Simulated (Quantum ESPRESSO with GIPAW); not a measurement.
# Reading a static ⁷⁷Se powder pattern: CdSe

Cadmoselite (CdSe), space group P6₃mc, No. 186. The magnetic shielding tensors come from a GIPAW calculation (PBE, Quantum ESPRESSO), after the atoms had been relaxed in the given cell. The plot shows what the Se site would give in a powder that doesn't spin, from the shielding tensor alone; couplings to other nuclei are left out, and 2.2 ppm of broadening is added. No reference line is used, so all values count from the isotropic shift.

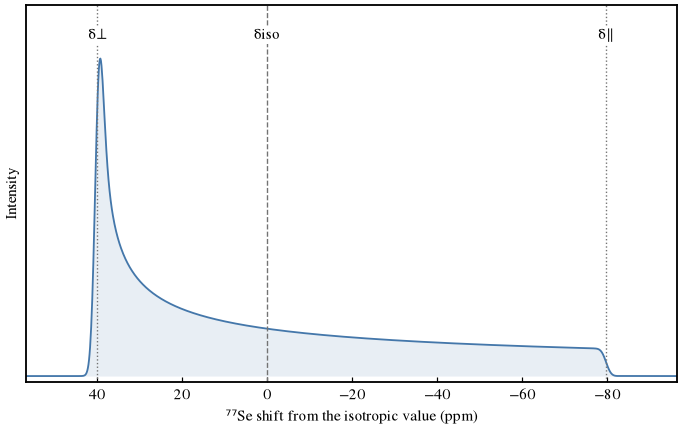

Each Se atom has four Cd at 2.63 Å. Two of the three principal shifts coincide, so the pattern has one high edge at δ⊥ = 39.9 ppm, where the field lies across the unique axis, and runs out at δ∥ = −79.8 ppm, where it lies along it. Far more crystallites have the axis across the field than along it, which is why the edge at δ⊥ is the high one. The span is 119.7 ppm and the skew 1.00. Fast spinning at the magic angle would gather all this into one line at zero, the mean of the three.

Measured cost of this study's runs, whether or not they are used above (PBE, CdSe, 4 atoms, k-mesh 12×12×6, cutoff 65 Ry), all on 4 MPI ranks of Intel Xeon at 2.70GHz, shared host:

| program | run | wall time |
| --- | --- | --- |
| Quantum ESPRESSO's pw.x | SCF | 4.9 min |
| Quantum ESPRESSO's gipaw.x | NMR shieldings | 57 min |

Each time is that of one step. Some steps read the files of earlier runs, which need not all be listed here.

[This study's Quantum ESPRESSO runs used a patched development version (8.0dev).]
